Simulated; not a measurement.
**C₅H₈BFO₃: a spread of methods and bases**

Aim: run C₅H₈BFO₃ under a spread of inputs, and see what each costs and gives.

Program: an electronic-structure code, Gaussian basis. Level of theory: the settings change from run to run. These are calculated values, not measurements.

### 1 The relaxed structure

An earlier PBE0-D4 in a triple-zeta def2 set relaxation fixed the geometry.

SMILES `CC1=CC(C)=[O+][B-](O)(F)O1`, 18 atoms, charge 0, spin multiplicity 1.

Atoms are counted from 1 here; the program's logs count them from 0.

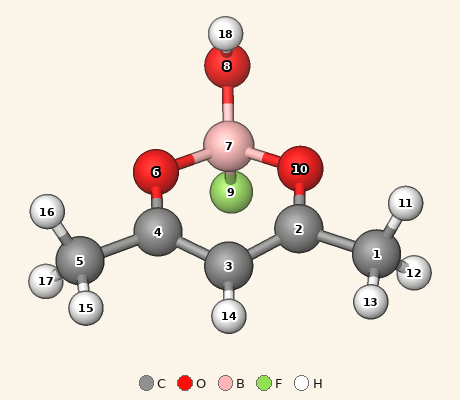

The geometry (carbon grey, oxygen red, boron pink, fluorine green, hydrogen white); atoms are numbered from 1 in the order of the file.

Coordinates:

```csv
atom,x (Å),y (Å),z (Å)
C1,1.64698,-1.88505,-0.95756
C2,0.86747,-0.79911,-0.30850
C3,-0.21074,-0.18291,-0.93087
C4,-0.99669,0.68552,-0.18399
C5,-2.27695,1.24005,-0.69555
O6,-0.68142,1.03037,1.00530
B7,0.72686,0.78492,1.56665
O8,0.70516,0.64152,2.94899
F9,1.51585,1.81261,1.13387
O10,1.23033,-0.49174,0.87754
H11,1.66447,-2.75929,-0.30305
H12,2.68194,-1.55347,-1.07552
H13,1.23903,-2.15813,-1.92877
H14,-0.50197,-0.46475,-1.93080
H15,-2.53359,0.84187,-1.67524
H16,-3.07649,1.02118,0.01554
H17,-2.19046,2.32820,-0.75428
H18,0.15272,-0.08030,3.24785
```

### 2 HF/6-31++G**

This run has atoms shaken by 0.15 Å, a point charge of -1.00 e beside it, relativity set to none.

in.yaml reads:

```yaml
crystal:
  periodic: [false, false, false]
  atoms:
    - {symbol: C, position_ang: [1.575364, -1.789090, -0.881536]}
    - {symbol: C, position_ang: [0.641612, -0.699963, -0.518321]}
    - {symbol: C, position_ang: [-0.031995, -0.009346, -0.916982]}
    - {symbol: C, position_ang: [-0.824473, 0.846882, -0.205230]}
    - {symbol: C, position_ang: [-2.279089, 0.988989, -0.581081]}
    - {symbol: O, position_ang: [-0.730689, 1.113239, 1.055264]}
    - {symbol: B, position_ang: [0.880314, 0.881667, 1.787035]}
    - {symbol: O, position_ang: [0.500464, 0.426501, 2.960864]}
    - {symbol: F, position_ang: [1.376154, 1.781335, 1.126838]}
    - {symbol: O, position_ang: [0.948387, -0.465430, 0.874161]}
    - {symbol: H, position_ang: [1.853371, -2.930808, -0.270532]}
    - {symbol: H, position_ang: [2.675908, -1.708411, -1.040727]}
    - {symbol: H, position_ang: [1.337488, -2.209545, -2.359773]}
    - {symbol: H, position_ang: [-0.285638, -0.328847, -1.786987]}
    - {symbol: H, position_ang: [-2.488403, 1.039663, -1.775630]}
    - {symbol: H, position_ang: [-3.001692, 1.052674, -0.125399]}
    - {symbol: H, position_ang: [-2.104748, 2.173177, -0.774770]}
    - {symbol: H, position_ang: [0.216959, -0.349543, 3.264933]}
basis:
  gaussian: {orbitals: "6-31++G**", point_charges: [{charge: -1.00, position_ang: [6.582, -0.962, 0.131]}]}
hamiltonian: {xc: {name: HF}, pseudopotentials: {relativity: none}}
```

Run with:

```
$ dft run in.yaml --threads 4 --pin off --events-out ev --progress --plain --max-ram 63488MiB --backend cpu
```

Standard output:

```text
Functional definition: HF
  name "HF"
  cite "Fock, Z. Phys. 61, 126 (1930) doi:10.1007/BF01340294"
  parent pbe
  exchange = exact_x
  correlation = 0
2609 factors; their error is unknown
mean field evaluation 1: about -14746.7619 eV, gradient 6.9e1 eV
mean field evaluation 2: about -14754.2167 eV, gradient 3.9e1 eV
mean field evaluation 4: about -14757.0636 eV, gradient 3.3e0 eV
mean field evaluation 8: about -14757.0949 eV, gradient 1.2e-1 eV
mean field -14757.37440812 eV, -542.3235065907 hartree, gradient 4.1e-5 eV, S^2 0.000000; 0 other end points of the search recorded, 0 dependent functions left out
reference -14757.37440812 eV, -542.3235065907 hartree; 38, 38 occupied and 200, 200 virtual orbitals, 2609 factors
Total energy: -14757.37440812 eV, -542.3235065907 hartree
```

It took 2.3 s on 4 threads of AMD EPYC 7R13, shared host; peak memory 0.76 GiB.

### 3 B2PLYP/pcseg-2

This run has unrestricted orbitals, atoms shaken by 0.15 Å.

in.yaml reads:

```yaml
crystal:
  periodic: [false, false, false]
  atoms:
    - {symbol: C, position_ang: [1.542722, -2.101708, -1.016975]}
    - {symbol: C, position_ang: [1.122465, -0.735984, -0.267982]}
    - {symbol: C, position_ang: [-0.370338, -0.119999, -0.811229]}
    - {symbol: C, position_ang: [-1.046487, 0.919930, -0.088902]}
    - {symbol: C, position_ang: [-2.172748, 1.127280, -0.633379]}
    - {symbol: O, position_ang: [-0.772540, 0.990538, 0.974755]}
    - {symbol: B, position_ang: [0.567600, 0.901675, 1.622890]}
    - {symbol: O, position_ang: [0.698295, 0.535005, 2.770709]}
    - {symbol: F, position_ang: [1.525572, 1.884270, 1.307008]}
    - {symbol: O, position_ang: [0.879276, -0.557224, 0.758713]}
    - {symbol: H, position_ang: [1.577060, -2.804523, -0.368235]}
    - {symbol: H, position_ang: [2.672359, -1.459712, -0.968828]}
    - {symbol: H, position_ang: [1.033570, -2.713538, -1.965842]}
    - {symbol: H, position_ang: [-0.363264, -0.504693, -2.007305]}
    - {symbol: H, position_ang: [-2.598416, 0.600885, -1.678758]}
    - {symbol: H, position_ang: [-3.373467, 1.141780, -0.147790]}
    - {symbol: H, position_ang: [-2.202687, 2.351715, -0.579400]}
    - {symbol: H, position_ang: [-0.093578, -0.309291, 3.329313]}
basis:
  gaussian: {orbitals: pcseg-2}
magnetization: {spin_polarized: true, initial_magnetization: 0}
hamiltonian: {xc: {name: B2PLYP}}
output: {forces: true}
```

Run with:

```
$ dft run in.yaml --threads 4 --pin off --events-out ev --progress --plain --max-ram 63488MiB --backend cuda --devices 0, --max-vram 37GiB
```

Standard output, cut to the lines that bear on the results:

```text
Functional definition: B2PLYP
  name "B2PLYP"
  cite "Grimme, J. Chem. Phys. 124, 034108 (2006) doi:10.1063/1.2148954"
  cite "Becke, Phys. Rev. A 38, 3098 (1988) doi:10.1103/PhysRevA.38.3098"
  cite "Lee, Yang & Parr, Phys. Rev. B 37, 785 (1988) doi:10.1103/PhysRevB.37.785"
[...]
2447 factors; integrals over basis functions are off by at most 1.1e-3 eV
[...]
mean field -14816.66631656 eV, -544.5024440366 hartree, gradient 4.4e-6 eV, S^2 0.000000; 4 other end points of the search recorded, 0 dependent functions left out
10 core orbitals not correlated: weight in the atoms' cores, before any rotation towards them, 1.000 or more for the frozen orbitals, at most 0.000 for the correlated occupied ones
reference -14816.66655901 eV, -544.5024529463 hartree; 28, 28 occupied and 374, 374 virtual orbitals, 2447 factors
second order -61.70528018 eV of doubles, -0.00000000 eV of singles
[...]
Atom 8 at     1.525572     1.884270     1.307008 Å, force    -1.369295    -1.068551    -0.783016 eV/Å
Atom 9 at     0.879276    -0.557224     0.758713 Å, force     2.473332     0.895387    21.394511 eV/Å
Atom 10 at     1.577060    -2.804523    -0.368235 Å, force     0.727790    -4.465295     4.864074 eV/Å
Atom 11 at     2.672359    -1.459712    -0.968828 Å, force    -1.941568    -3.021249    -1.529135 eV/Å
Atom 12 at     1.033570    -2.713538    -1.965842 Å, force     1.566538     3.084560     1.876763 eV/Å
Atom 13 at    -0.363264    -0.504693    -2.007305 Å, force    -0.854396     1.951168     3.124741 eV/Å
Atom 14 at    -2.598416     0.600885    -1.678758 Å, force     2.323432     1.925457     2.581309 eV/Å
Atom 15 at    -3.373467     1.141780    -0.147790 Å, force     3.518588    -0.739500     0.169444 eV/Å
Atom 16 at    -2.202687     2.351715    -0.579400 Å, force    -0.248463    -2.038789    -1.315899 eV/Å
Atom 17 at    -0.093578    -0.309291     3.329313 Å, force     3.742189     4.194102    -3.151188 eV/Å
Dipole moment:    -0.430999    -0.667886    -0.066470 e Å
```

Run time: 9 s. Hardware: 1 × H100 (card shared with other runs) with 4 threads of AMD EPYC 7R13, shared host; peak host memory 3 GiB.

Largest force 22.802 eV/Å, dipole 3.83 D, ⟨S²⟩ 0.000.

### 4 PBE0/def2-TZVPD

Options: D3(BJ) dispersion, relativity set to scalar.

in.yaml reads:

```yaml
crystal:
  periodic: [false, false, false]
  atoms:
    - {symbol: C, position_ang: [1.646985, -1.885049, -0.957562]}
    - {symbol: C, position_ang: [0.867465, -0.799108, -0.308502]}
    - {symbol: C, position_ang: [-0.210737, -0.182905, -0.930865]}
    - {symbol: C, position_ang: [-0.996689, 0.685520, -0.183986]}
    - {symbol: C, position_ang: [-2.276950, 1.240050, -0.695551]}
    - {symbol: O, position_ang: [-0.681418, 1.030373, 1.005297]}
    - {symbol: B, position_ang: [0.726865, 0.784922, 1.566652]}
    - {symbol: O, position_ang: [0.705161, 0.641519, 2.948986]}
    - {symbol: F, position_ang: [1.515849, 1.812611, 1.133867]}
    - {symbol: O, position_ang: [1.230333, -0.491739, 0.877537]}
    - {symbol: H, position_ang: [1.664465, -2.759294, -0.303054]}
    - {symbol: H, position_ang: [2.681939, -1.553473, -1.075522]}
    - {symbol: H, position_ang: [1.239025, -2.158131, -1.928770]}
    - {symbol: H, position_ang: [-0.501974, -0.464748, -1.930797]}
    - {symbol: H, position_ang: [-2.533592, 0.841867, -1.675243]}
    - {symbol: H, position_ang: [-3.076490, 1.021182, 0.015540]}
    - {symbol: H, position_ang: [-2.190459, 2.328199, -0.754279]}
    - {symbol: H, position_ang: [0.152720, -0.080296, 3.247848]}
basis:
  gaussian: {orbitals: def2-TZVPD}
hamiltonian: {xc: {name: PBE0}, dispersion: d3bj, pseudopotentials: {relativity: scalar}}
output: {forces: true}
```

Same command.

Standard output, cut to the lines that bear on the results:

```text
Functional definition: PBE0
  name "PBE0"
  cite "Adamo & Barone, J. Chem. Phys. 110, 6158 (1999) doi:10.1063/1.478522"
  cite "Perdew, Burke & Ernzerhof, Phys. Rev. Lett. 77, 3865 (1996) doi:10.1103/PhysRevLett.77.3865"
  parent pbe
[...]
2192 factors; their error is unknown
[...]
mean field -14852.60884529 eV, -545.8233076046 hartree, gradient 1.8e-5 eV, S^2 0.000000; 0 other end points of the search recorded, 0 dependent functions left out
[...]
reference -14852.60889725 eV, -545.8233095139 hartree; 38, 38 occupied and 416, 416 virtual orbitals, 2192 factors
Total energy: -14852.98416069 eV, -545.8371001910 hartree
Relativity: scalar
Atom 0 at     1.646985    -1.885049    -0.957562 Å, force    -0.000079    -0.002935     0.000094 eV/Å
Atom 1 at     0.867465    -0.799108    -0.308502 Å, force    -0.003791    -0.005078    -0.021589 eV/Å
[...]
Atom 8 at     1.515849     1.812611     1.133867 Å, force     0.019768     0.024091     0.002487 eV/Å
Atom 9 at     1.230333    -0.491739     0.877537 Å, force     0.011125     0.002286     0.018578 eV/Å
Atom 10 at     1.664465    -2.759294    -0.303054 Å, force    -0.000980     0.004224    -0.002083 eV/Å
Atom 11 at     2.681939    -1.553473    -1.075522 Å, force    -0.004474     0.000913     0.000656 eV/Å
Atom 12 at     1.239025    -2.158131    -1.928770 Å, force    -0.000077     0.002128     0.005110 eV/Å
Atom 13 at    -0.501974    -0.464748    -1.930797 Å, force     0.000512     0.000309     0.003991 eV/Å
Atom 14 at    -2.533592     0.841867    -1.675243 Å, force     0.002387    -0.000018     0.004253 eV/Å
Atom 15 at    -3.076490     1.021182     0.015540 Å, force     0.003415    -0.000298    -0.001286 eV/Å
Atom 16 at    -2.190459     2.328199    -0.754279 Å, force     0.001120    -0.003126     0.000224 eV/Å
Atom 17 at     0.152720    -0.080296     3.247848 Å, force    -0.005024    -0.007006     0.011933 eV/Å
Dipole moment:    -0.672719    -0.765799    -0.950940 e Å
```

It took 2.9 s on 1 × H100 (card shared with other runs) with 4 threads of AMD EPYC 7R13, shared host; peak host memory 1 GiB.

Largest force 0.058 eV/Å, dipole 6.70 D.

### 5 wB97X-V/def2-SVP

Set apart from the defaults: charge +1, multiplicity 2.

Changes to in.yaml since step 4:

```diff
@@ -22,4 +22,6 @@
 basis:
-  gaussian: {orbitals: def2-TZVPD}
-hamiltonian: {xc: {name: PBE0}, dispersion: d3bj, pseudopotentials: {relativity: scalar}}
+  gaussian: {orbitals: def2-SVP}
+total_charge: 1
+magnetization: {spin_polarized: true, initial_magnetization: 1}
+hamiltonian: {xc: {name: wB97X-V}}
 output: {forces: true}
```

Run with:

```
$ dft run in.yaml --threads 4 --pin off --events-out ev --progress --plain --max-ram 63488MiB --backend cpu
```

Standard output, cut to the lines that bear on the results:

```text
Functional definition: wB97X-V
  name "wB97X-V"
  cite "Mardirossian & Head-Gordon, Phys. Chem. Chem. Phys. 16, 9904 (2014) doi:10.1039/C3CP54374A"
  cite "Becke, J. Chem. Phys. 107, 8554 (1997) doi:10.1063/1.475007"
  cite "Vydrov & Van Voorhis, J. Chem. Phys. 133, 244103 (2010) doi:10.1063/1.3521275"
[...]
      + integral(e_c_pw_opposite_spin*poly(b97_u_opposite, cos0, cos1)) + vv10(b, c)
1798 factors; integrals over basis functions are off by at most 1.3e-3 eV
444 factors; integrals over basis functions are off by at most 7.3e-6 eV
[...]
mean field -14829.39209183 eV, -544.9701076516 hartree, gradient 7.9e-6 eV, S^2 0.769848; 2 other end points of the search recorded, 0 dependent functions left out
[...]
reference -14829.39208977 eV, -544.9701075760 hartree; 38, 37 occupied and 142, 143 virtual orbitals, 1798 factors
Total energy: -14829.39208977 eV, -544.9701075760 hartree
[...]
Atom 8 at     1.515849     1.812611     1.133867 Å, force    -0.454875    -0.541375    -0.361608 eV/Å
Atom 9 at     1.230333    -0.491739     0.877537 Å, force    -0.564880    -0.238027    -1.739499 eV/Å
Atom 10 at     1.664465    -2.759294    -0.303054 Å, force     0.040539    -0.271487     0.267465 eV/Å
Atom 11 at     2.681939    -1.553473    -1.075522 Å, force     0.374802     0.159465     0.010984 eV/Å
Atom 12 at     1.239025    -2.158131    -1.928770 Å, force    -0.092669    -0.117371    -0.325225 eV/Å
Atom 13 at    -0.501974    -0.464748    -1.930797 Å, force    -0.076438    -0.049526    -0.554104 eV/Å
Atom 14 at    -2.533592     0.841867    -1.675243 Å, force    -0.120776    -0.096345    -0.323797 eV/Å
Atom 15 at    -3.076490     1.021182     0.015540 Å, force    -0.251299    -0.037769     0.288643 eV/Å
Atom 16 at    -2.190459     2.328199    -0.754279 Å, force     0.073701     0.400915     0.029015 eV/Å
Atom 17 at     0.152720    -0.080296     3.247848 Å, force    -0.177522    -0.261209     0.444013 eV/Å
Dipole moment:    -0.927992    -1.042887    -1.473927 e Å
```

Wall time 23 s (4 threads of AMD EPYC 7R13, shared host); peak memory 1.2 GiB.

Largest force 4.360 eV/Å, ⟨S²⟩ 0.770.

### 6 LC-wPBE/6-31G

This run has atoms shaken by 0.03 Å, relativity set to none.

in.yaml reads:

```yaml
crystal:
  periodic: [false, false, false]
  atoms:
    - {symbol: C, position_ang: [1.589901, -1.921246, -0.989568]}
    - {symbol: C, position_ang: [0.847501, -0.821729, -0.322868]}
    - {symbol: C, position_ang: [-0.191774, -0.220144, -0.970269]}
    - {symbol: C, position_ang: [-1.014927, 0.714703, -0.139552]}
    - {symbol: C, position_ang: [-2.278112, 1.286256, -0.629634]}
    - {symbol: O, position_ang: [-0.679353, 1.037350, 1.011032]}
    - {symbol: B, position_ang: [0.723914, 0.767809, 1.502831]}
    - {symbol: O, position_ang: [0.707527, 0.639035, 2.933944]}
    - {symbol: F, position_ang: [1.502191, 1.810572, 1.170648]}
    - {symbol: O, position_ang: [1.189729, -0.482785, 0.844887]}
    - {symbol: H, position_ang: [1.650856, -2.765403, -0.305361]}
    - {symbol: H, position_ang: [2.690819, -1.520801, -1.059672]}
    - {symbol: H, position_ang: [1.228589, -2.180457, -1.973327]}
    - {symbol: H, position_ang: [-0.608378, -0.448763, -1.904401]}
    - {symbol: H, position_ang: [-2.534512, 0.791334, -1.662457]}
    - {symbol: H, position_ang: [-3.017848, 1.009540, -0.002285]}
    - {symbol: H, position_ang: [-2.176113, 2.310694, -0.770170]}
    - {symbol: H, position_ang: [0.143847, -0.055857, 3.249436]}
basis:
  gaussian: {orbitals: 6-31G}
hamiltonian: {xc: {name: LC-wPBE}, pseudopotentials: {relativity: none}}
output: {forces: true}
```

Same command.

Standard output, cut to the lines that bear on the results:

```text
Functional definition: LC-wPBE
  name "LC-wPBE"
  cite "Vydrov & Scuseria, J. Chem. Phys. 125, 234109 (2006) doi:10.1063/1.2409292"
  cite "Heyd & Scuseria, J. Chem. Phys. 120, 7274 (2004) doi:10.1063/1.1668634"
  cite "Ernzerhof & Perdew, J. Chem. Phys. 109, 3313 (1998) doi:10.1063/1.476928"
  cite "Perdew, Burke & Ernzerhof, Phys. Rev. Lett. 77, 3865 (1996) doi:10.1103/PhysRevLett.77.3865"
  parent pbe
[...]
1699 factors; their error is unknown
581 factors; integrals over basis functions are off by at most 1.4e-5 eV
[...]
mean field -14839.37340542 eV, -545.3369141606 hartree, gradient 4.7e-5 eV, S^2 0.000000; 0 other end points of the search recorded, 0 dependent functions left out
[...]
reference -14839.37340542 eV, -545.3369141608 hartree; 38, 38 occupied and 68, 68 virtual orbitals, 1699 factors
Total energy: -14839.37340542 eV, -545.3369141608 hartree
[...]
Atom 8 at     1.502191     1.810572     1.170648 Å, force     1.400669     1.862906    -1.296520 eV/Å
Atom 9 at     1.189729    -0.482785     0.844887 Å, force     1.093308    -0.048533     2.196711 eV/Å
Atom 10 at     1.650856    -2.765403    -0.305361 Å, force    -0.080915    -0.311417    -0.141741 eV/Å
Atom 11 at     2.690819    -1.520801    -1.059672 Å, force    -1.906388    -0.922220    -0.127868 eV/Å
Atom 12 at     1.228589    -2.180457    -1.973327 Å, force    -0.178749    -0.085109    -0.118103 eV/Å
Atom 13 at    -0.608378    -0.448763    -1.904401 Å, force     0.022509    -0.547619    -1.222114 eV/Å
Atom 14 at    -2.534512     0.791334    -1.662457 Å, force     0.464710     1.153960     1.902052 eV/Å
Atom 15 at    -3.017848     1.009540    -0.002285 Å, force    -2.834590    -0.430130     2.428616 eV/Å
Atom 16 at    -2.176113     2.310694    -0.770170 Å, force    -0.052993     2.098787    -0.033346 eV/Å
Atom 17 at     0.143847    -0.055857     3.249436 Å, force    -0.566409    -0.787240     0.638434 eV/Å
Dipole moment:    -0.893220    -0.816462    -1.123716 e Å
```

Run time: 1.9 s. Hardware: 4 threads of AMD EPYC 7R13, shared host; peak memory 0.28 GiB.

Largest force 5.687 eV/Å, dipole 7.93 D.

### 7 revPBE0/def2-TZVPD

Options: unrestricted orbitals, D4 dispersion.

in.yaml reads:

```yaml
crystal:
  periodic: [false, false, false]
  atoms:
    - {symbol: C, position_ang: [1.646985, -1.885049, -0.957562]}
    - {symbol: C, position_ang: [0.867465, -0.799108, -0.308502]}
    - {symbol: C, position_ang: [-0.210737, -0.182905, -0.930865]}
    - {symbol: C, position_ang: [-0.996689, 0.685520, -0.183986]}
    - {symbol: C, position_ang: [-2.276950, 1.240050, -0.695551]}
    - {symbol: O, position_ang: [-0.681418, 1.030373, 1.005297]}
    - {symbol: B, position_ang: [0.726865, 0.784922, 1.566652]}
    - {symbol: O, position_ang: [0.705161, 0.641519, 2.948986]}
    - {symbol: F, position_ang: [1.515849, 1.812611, 1.133867]}
    - {symbol: O, position_ang: [1.230333, -0.491739, 0.877537]}
    - {symbol: H, position_ang: [1.664465, -2.759294, -0.303054]}
    - {symbol: H, position_ang: [2.681939, -1.553473, -1.075522]}
    - {symbol: H, position_ang: [1.239025, -2.158131, -1.928770]}
    - {symbol: H, position_ang: [-0.501974, -0.464748, -1.930797]}
    - {symbol: H, position_ang: [-2.533592, 0.841867, -1.675243]}
    - {symbol: H, position_ang: [-3.076490, 1.021182, 0.015540]}
    - {symbol: H, position_ang: [-2.190459, 2.328199, -0.754279]}
    - {symbol: H, position_ang: [0.152720, -0.080296, 3.247848]}
basis:
  gaussian: {orbitals: def2-TZVPD}
magnetization: {spin_polarized: true, initial_magnetization: 0}
hamiltonian: {xc: {name: revPBE0}, dispersion: d4}
```

Run with:

```
$ dft run in.yaml --threads 4 --pin off --events-out ev --progress --plain --max-ram 63488MiB --backend cuda --devices 0, --max-vram 37GiB
```

Standard output, cut to the lines that bear on the results:

```text
Functional definition: revPBE0
  name "revPBE0"
  cite "Zhang & Yang, Phys. Rev. Lett. 80, 890 (1998) doi:10.1103/PhysRevLett.80.890"
  cite "Adamo & Barone, J. Chem. Phys. 110, 6158 (1999) doi:10.1063/1.478522"
  cite "Perdew, Burke & Ernzerhof, Phys. Rev. Lett. 77, 3865 (1996) doi:10.1103/PhysRevLett.77.3865"
[...]
2192 factors; their error is unknown
[...]
mean field -14853.40247388 eV, -545.8524729172 hartree, gradient 2.5e-5 eV, S^2 0.000000; 0 other end points of the search recorded, 0 dependent functions left out
reference -14853.40253848 eV, -545.8524752913 hartree; 38, 38 occupied and 416, 416 virtual orbitals, 2192 factors
Total energy: -14854.44305963 eV, -545.8907137383 hartree
```

Wall time 5.5 s (1 × H100 (card shared with other runs) with 4 threads of AMD EPYC 7R13, shared host); peak host memory 1 GiB.

⟨S²⟩ 0.000.

### 8 SVWN5/cc-pVTZ-DK

This run has high accuracy.

Changes to in.yaml since step 7:

```diff
@@ -22,4 +22,4 @@
 basis:
-  gaussian: {orbitals: def2-TZVPD}
-magnetization: {spin_polarized: true, initial_magnetization: 0}
-hamiltonian: {xc: {name: revPBE0}, dispersion: d4}
+  gaussian: {orbitals: cc-pVTZ-DK}
+hamiltonian: {xc: {name: SVWN5}}
+accuracy: high
```

Same command.

Standard output:

```text
Functional definition: SVWN5
  name "SVWN5"
  cite "Dirac, Proc. Camb. Phil. Soc. 26, 376 (1930) doi:10.1017/S0305004100016108"
  cite "Slater, Phys. Rev. 81, 385 (1951) doi:10.1103/PhysRev.81.385"
  cite "Vosko, Wilk & Nusair, Can. J. Phys. 58, 1200 (1980) doi:10.1139/p80-159"
  exchange = slater_x
  correlation = vwn5_c
7567 factors; integrals over basis functions are off by at most 6.7e-8 eV
mean field evaluation 1: about -14730.1610 eV, gradient 1.1e2 eV
mean field evaluation 2: about -14698.3878 eV, gradient 1.6e2 eV
mean field evaluation 4: about -14752.1703 eV, gradient 1.2e1 eV
mean field evaluation 8: about -14752.4720 eV, gradient 4.2e-1 eV
mean field evaluation 16: about -14752.4723 eV, gradient 6.2e-4 eV
mean field -14752.47228599 eV, -542.1433569252 hartree, gradient 7.0e-8 eV, S^2 0.000000; 0 other end points of the search recorded, 0 dependent functions left out
reference -14752.47229100 eV, -542.1433571094 hartree; 38, 38 occupied and 374, 374 virtual orbitals, 7567 factors
Total energy: -14752.47229100 eV, -542.1433571094 hartree
Relativity: scalar
```

Wall time 9.5 s (1 × H100 (card shared with other runs) with 4 threads of AMD EPYC 7R13, shared host); peak host memory 1.8 GiB.

(Continued in part 2 of 2.)
